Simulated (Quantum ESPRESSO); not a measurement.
# Bands of TiSi₂ along high-symmetry lines

TiSi₂ (space group Cmcm, No. 63), with a = 3.530 Å, b = 13.519 Å and c = 3.565 Å. These bands were taken from an LDA calculation by Quantum ESPRESSO (a plane-wave cutoff of 544 eV and 10 × 10 × 10 k-points). Dots are the computed points. Zero is the Fermi level.

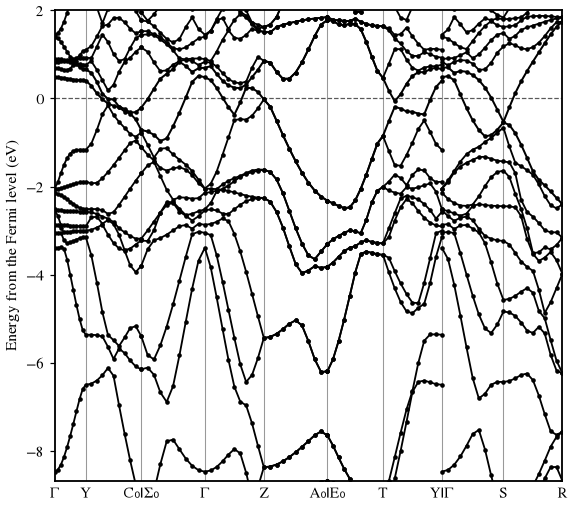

There is no gap: two bands pass through the Fermi level on the path. The lowest of them runs from −2.49 eV between E₀ and T (about 30 % of the way from E₀) to 0.51 eV between Γ and Σ₀ (about 10 % of the way from Γ). Another, higher up, runs from −0.53 eV at S to 1.78 eV at A₀. Whether TiSi₂ takes this structure at room conditions isn't tested here.

Wall times in the study that this comes from, which may hold more runs than are used here (Quantum ESPRESSO's pw.x, LDA, TiSi2, 6 atoms, cutoff 544.2 eV), all on 4 MPI ranks of Intel Xeon at 2.60GHz (Ice Lake), shared host:

| run | k-mesh | wall time |
| --- | --- | --- |
| SCF | 10×10×10 | 77 s |
| bands at fixed density | – | 39 s |

Each time is that of one step. Some steps read the files of earlier runs, which need not all be listed here.

[This study's Quantum ESPRESSO runs used version 7.5.]
